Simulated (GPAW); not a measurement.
# MgH2O2: what the settings do to the optical spectrum, part 2 of 2

How far do the settings move the optical read-outs of MgH2O2?

GPAW 26.7.0; DFT, RPBE, plane-wave PAW (GPAW data sets), scalar-relativistic, RPA, optical limit.

So far, electronic dielectric constant ε∞, mean over x, y and z (by symmetry where fewer were run): step 4 (dielectric function, RPA) 2.42.

## Step 7: A changed input (continued)

The Im ε has structure finer than the step of the table below, so its rows give means over 1 eV, whole bins alone (the curve runs from 0 to 15.0 eV). Peaks (eV: height): sound run 6.9: 1.86, 7.9: 1.81, 10.7: 2.14, 11.6: 1.81, 12.7: 2.73, 13.6: 2.68, 14.5: 2.01; this run 4.9: 1.23, 5.2: 1.66, 5.9: 1.55, 6.1: 1.38, 6.9: 1.79, 7.9: 1.76, 8.6: 1.41.

The runs together. Table of Im ε by photon energy; means over each step:

```tsv
photon energy (eV)	sound run	this run
1	0.00171	0.00120
2	0.00397	0.00291
3	0.00835	0.00657
4	0.0764	0.0716
5	0.691	0.662
6	0.919	0.883
7	1.21	1.17
8	1.08	1.04
9	1.22	0.816
10	1.28	0.260
11	1.50	0.132
12	1.92	0.107
13	2.19	0.269
14	2.00	0.477
```

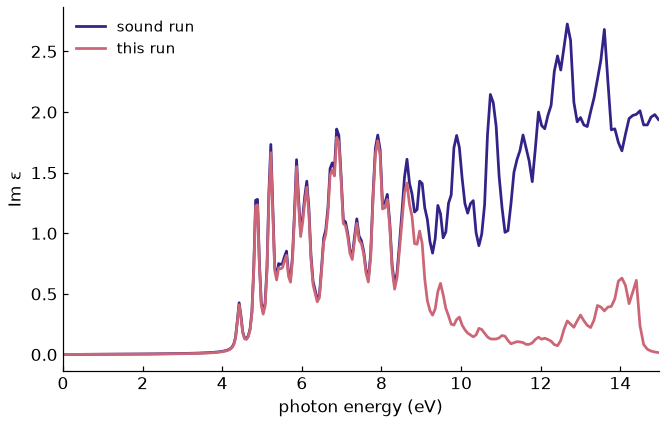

Im ε against photon energy.

## Step 8: Long-range kernel, α = 0.5 with scissors of 0.5 eV

The long-range kernel −α/q² adds an attraction of electron and hole with one typed parameter; it suits continuum excitons, not bound series.

This step: DFT, RPBE, plane-wave PAW (GPAW data sets), scalar-relativistic, linear-response TDDFT with the long-range kernel, α = 0.5, optical limit (GPAW 26.7.0).

df.py

```python
from gpaw.response.df import DielectricFunction

df = DielectricFunction('full.gpw', frequencies={'type': 'nonlinear', 'domega0': 0.03, 'omega2': 8},
                        ecut=50,
                        eta=0.05,
                        nbands=29,
                        eshift=0.5,
                        txt='df.txt')
for direction in ['x']:
    df.get_dielectric_function(xc='LR0.5', direction=direction, filename=f'df_{direction}.csv')
```

On the command line:

```
$ OMP_NUM_THREADS=1 python df.py
```

Numbers of over 12 decimals in the logs are rounded to 6 here.

Output:

```text
Using integrator: PointIntegrator
NonLinearFrequencyDescriptor(from 0.000 to 104.051 eV, 544 points)
Nonperiodic BCs:  [False False False]
Using integrator: PointIntegrator
NonLinearFrequencyDescriptor(from 0.000 to 104.051 eV, 544 points)
Nonperiodic BCs:  [False False False]

Calculating chi0 body with:
    Ground state adapter containing:
    Number of spins: 1
    Number of kpoints: 600
    Number of irreducible kpoints: 172
    Number of completely occupied states: 12
    Number of partially occupied states: 12

    Linear response parametrization:
    q_c: [0.0, 0.0, 0.0]
[...]
Calculating chi0 optical extensions with:
    Ground state adapter containing:
    Number of spins: 1
    Number of kpoints: 600
    Number of irreducible kpoints: 172
    Number of completely occupied states: 12
    Number of partially occupied states: 12

    Linear response parametrization:
    Number of frequency points: 544
    Planewave cutoff: 50.0
    Number of bands: 29
    Number of planewaves: 35
    Broadening (eta): 0.05
Integrating chi0 head and wings.

Symmetries of q_c:
    Direct symmetries (Uq -> q): 4
    Indirect symmetries (TUq -> q): 0
In total 4 allowed symmetries.

172 groups of equivalent kpoints. 71.333333% reduction.

Integral kind: spectral function wings
```

Wall time 9.3 s (1 thread of Arm Neoverse V2, shared host); peak memory 0.26 GiB.

Numbers from this step:

| Item | Value |
| --- | --- |
| electronic dielectric constant ε∞ along x | 2.475 |

The Im ε has structure finer than the step of the table below, so its rows give means over 1 eV, whole bins alone (the curve runs from 0 to 15.0 eV). Peaks (eV: height): base run 6.9: 1.86, 7.9: 1.81, 10.7: 2.14, 11.6: 1.81, 12.7: 2.73, 13.6: 2.68, 14.5: 2.01; long-range kernel, α = 0.5 with scissors of 0.5 eV 5.7: 2.03, 7.4: 2.14, 8.4: 2.04, 11.3: 2.39, 12.0: 2.07, 13.2: 2.88, 14.0: 2.62.

The runs together. The Im ε by photon energy; means over each step:

```tsv
photon energy (eV)	base run	long-range kernel, α = 0.5 with scissors of 0.5 eV
1	0.00171	0.00156
2	0.00397	0.00352
3	0.00835	0.00681
4	0.0764	0.0162
5	0.691	0.393
6	0.919	1.07
7	1.21	1.30
8	1.08	1.22
9	1.22	1.30
10	1.28	1.39
11	1.50	1.58
12	1.92	1.70
13	2.19	2.41
14	2.00	2.14
```

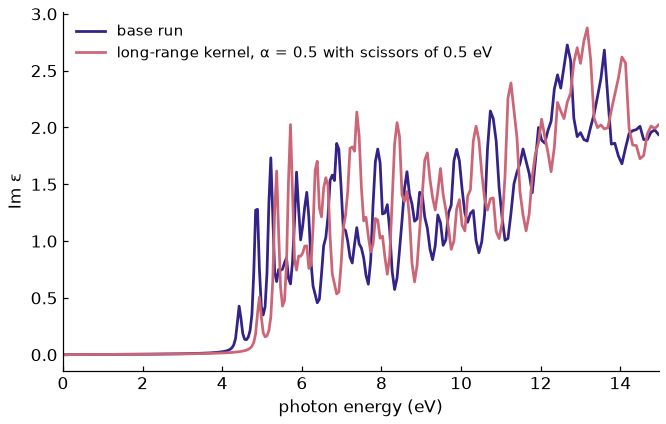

Im ε against photon energy.

ε∞ along x goes from 2.45 to 2.47, at about the same cost with the bands' step included (this step alone took 9.3 s, against 9.5 s). Kernel and scissors change together here, so their effects are mixed. The two runs hold different numbers of directions, so their times don't compare closely.

## Step 9: The ladder

Missteps, static runs and runs along another axis are left out of this table.

Times include the step that made the bands; memory is that of the last step alone.

Times are for 1 thread of Arm Neoverse V2, shared host. The runs compared:

```tsv
no.	run	electronic dielectric constant ε∞ along x	time	memory (GiB)
1	dielectric function, RPA	2.454	73 s	0.26
2	fewer bands	2.188	69 s	0.26
3	bootstrap kernel with scissors of 0.5 eV	3.043	73 s	0.26
4	long-range kernel, α = 0.5 with scissors of 0.5 eV	2.475	73 s	0.26
```

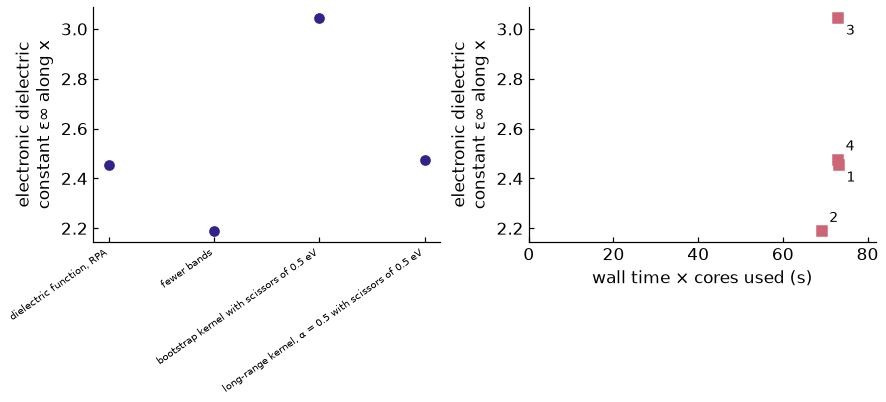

The series as plots; the last panel sets the first result against cost, with the runs numbered as in the table.

## Step 10: What came out

| Property | Result |
| --- | --- |
| electronic dielectric constant ε∞, mean over x, y and z (by symmetry where fewer were run) (RPA) | 2.42 |

**Reading.** ε∞, missteps apart, moves most in “bootstrap kernel with scissors of 0.5 eV, E ∥ x” (+24 %) and “fewer bands, E ∥ x” (-11 %). It changes by under 1 % in “long-range kernel, α = 0.5 with scissors of 0.5 eV, E ∥ x”. On the mesh the gap is 4.43 eV and the least direct gap 4.43 eV. Across the runs of step 9 the electronic dielectric constant ε∞ along x runs from 2.19 (fewer bands) to 3.04 (bootstrap kernel with scissors of 0.5 eV). In the base spectrum excitons and phonon-assisted transitions are missing; RPBE gaps are as a rule too small, which pulls the onset down and ε∞ up. Long-range and bootstrap kernels model the attraction of electron and hole only roughly. In this version of GPAW the matrix elements of the optical limit are incomplete, which can lower ε − 1 by up to a tenth where first-row anions or d states rule, and shift it by more in d metals. In the base run the sum runs over mesh points 0.23 Å⁻¹ apart with no interpolation, so peaks are partly noise of the mesh and static values carry its error.

[Machine, clock and banner lines and Python warnings are left out of the logs.]

[Logs are printed without paths, hosts, clocks, repeated set-up lines and the standing remarks that a program may print on its own settings, such as how far it seeks lower states.]

[Hosts, paths, dates, database ids (printed as entryN), source tags and the programs' standing remarks are cut or masked in the printed files.]
